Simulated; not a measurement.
# V_Br in LiBr: formation energy and charge states

A Br vacancy (V_Br) in LiBr (Fm3̄m), in a supercell of 54 atoms, by PBE. Zero on the horizontal axis is the valence edge.

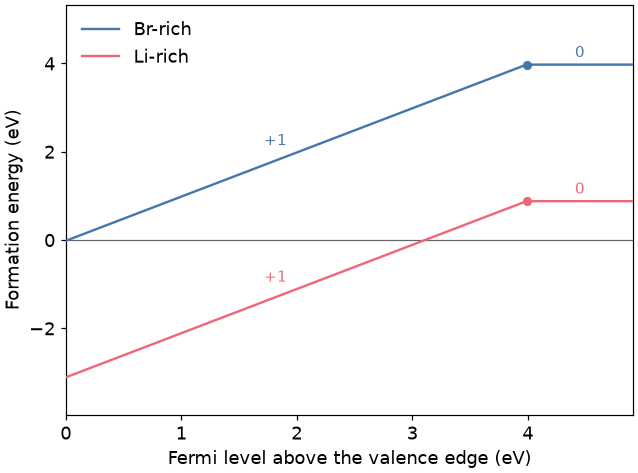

As the Fermi level rises through the gap, the lowest state goes +1 → 0. The transition level is ε(+1/0) = 3.99 eV, counted from the valence edge. Going from Br-rich to Li-rich conditions lowers all formation energies by 3.09 eV and leaves the transition levels where they are. Under Br-rich and Li-rich conditions the energy falls below zero for some positions of the Fermi level, where the crystal would take up the defect by itself. Each limit is set by that element alone; where another compound of these elements is stable, the true range is narrower. Charge states from +1 to 0 were run. Charged states carry corrections for the periodic images and the potential's zero, of up to 0.08 eV. PBE gives a gap of 4.91 eV, probably less than the measured one, and it can misplace deep levels by an eV or more.

Values given without a source come from calculations.

Measured cost of this study's runs, whether or not they are used above, all on 4 threads of Intel Xeon Platinum 8488C (Sapphire Rapids), shared host:

| run | level | formula | atoms | charge | k-mesh | cutoff | runs | wall time |
| --- | --- | --- | --- | --- | --- | --- | --- | --- |
| relaxation of atoms | PBE | Li27Br26 | 53 | +1 | 1×1×1 | 420 eV | 1 | 14 s |
| relaxation of atoms | PBE, spin-polarised | Li27Br26 | 53 | 0 | 1×1×1 | 420 eV | 1 | 19 s |
| SCF | PBE | LiBr | 2 in the unit cell | 0 | 1×1×1 | 420 eV | 1 | 5.1 s |
| SCF and bands | PBE | LiBr | 2 | 0 | 9×9×9 | 420 eV | 2 | 0.56 to 0.61 s each |
| SCF, from a saved state | PBE | Li27Br26 | 53 | +1 | 2×2×2 | 420 eV | 1 | 35 s |
| SCF, from a saved state | PBE, spin-polarised | Li27Br26 | 53 | 0 | 2×2×2 | 420 eV | 1 | 62 s |
| SCF and fields at the nuclei, from a saved state | PBE, spin-polarised | Li27Br26 | 53 | 0 | 2×2×2 | 420 eV | 1 | 78 s |
| SCF | PBE | LiBr | 54 | 0 | 2×2×2 | 420 eV | 1 | 8.7 s |
| place-levels (post-processing) | PBE | Li27Br26 | 53 | 0 | – | – | 1 | 0.22 s |

Each time is that of one step. Some steps read the files of earlier runs, which need not all be listed here.
